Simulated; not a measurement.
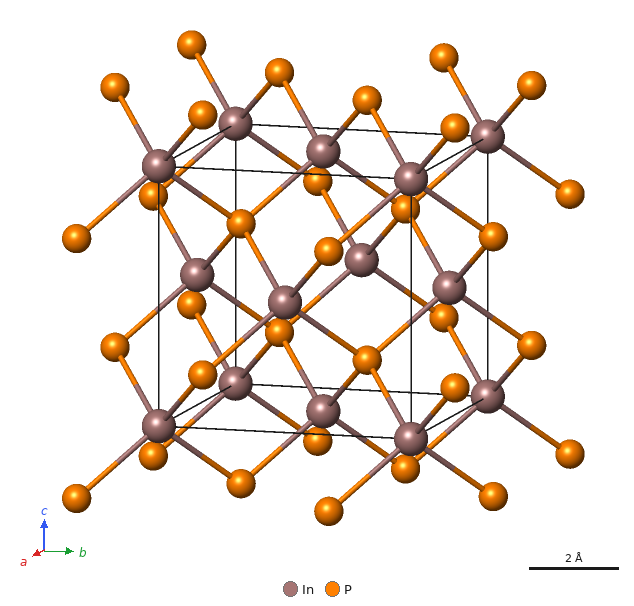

The figure gives a ball-and-stick picture of the atoms, viewed slightly off an axis. The conventional unit cell is outlined; an atom on or near a face, edge or corner is repeated at each equivalent position. A few atoms beyond the faces are included.

InP, space group F-43m (No. 216), a = 5.96 Å, b = 5.96 Å, c = 5.96 Å, α = 90.00°, β = 90.00°, γ = 90.00°.

Computational set-up: DFT PBE, scalar-relativistic, plane waves, PAW, 420 eV cutoff, k-points about 0.18 Å⁻¹ apart, Gaussian smearing of 0.02 eV, no spin polarisation.

### Does it come out as a metal, or with a gap?

A semiconductor at this level, with a gap of 0.44 eV.

### Would the cell expand or shrink if it could?

The computed pressure is 0.0 GPa, close to zero.

Source of the structure: a structure listed in the Materials Project. Earlier steps of the study may have refined or changed the cell and positions. It was run through an electronic-structure code as a DFT input.

Run time: the run behind this (2 atoms in its input) took 8.1 s on 4 threads of Intel Xeon at 2.1 GHz (Emerald Rapids), with a peak memory of 0.39 GiB. The host was shared, and the program was a development build.
